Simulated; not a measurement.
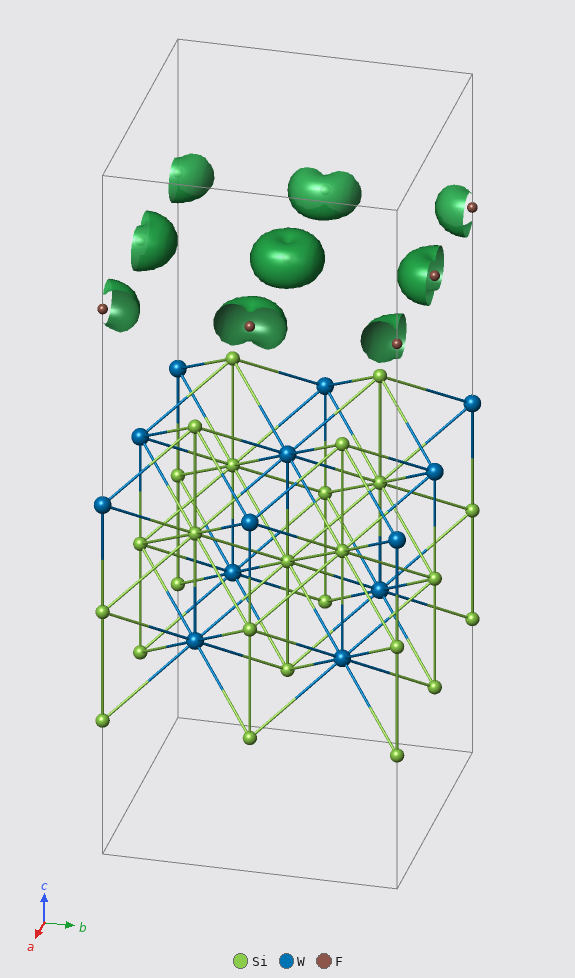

The picture shows: Si$_{4}$W$_{2}$F (slab). Isosurface of the spin density at +0.1 e/Å³ (green), seen at an oblique angle. Sticks mark near contacts.

A point of a scan over the structure, not its minimum; not relaxed (largest force 0.4 eV/Å); PAW files of the earlier set (soft_1); spin-polarised.

These are results of DFT PBE, scalar-relativistic, plane waves, PAW, not measurements.

```
CELL_PARAMETERS angstrom
3.22929 0.00000 0.00000
0.00000 3.22929 0.00000
0.00000 0.00000 23.43730
ATOMIC_POSITIONS crystal
Si 0.00000 0.00000 0.17067
W 0.50000 0.50000 0.22620
Si 0.00000 0.00000 0.28173
Si 0.50000 0.50000 0.33603
W 0.00000 0.00000 0.39110
Si 0.50000 0.50000 0.44533
F 0.00000 0.00000 0.59168
```

Which atoms carry the moments, and with what signs?

Answer. The spin density sits on F: +0.8 μB in one cell of 7 atoms: a single local moment. The cell of the calculation (7 atoms) carries 0.8 μB of net spin moment.

The PBE single point behind this (7 atoms in its input) took 47 s of wall time on one thread of AMD EPYC 7R43 (Zen 3), with a peak memory of 0.56 GiB. The host was shared, and the program was a development build.
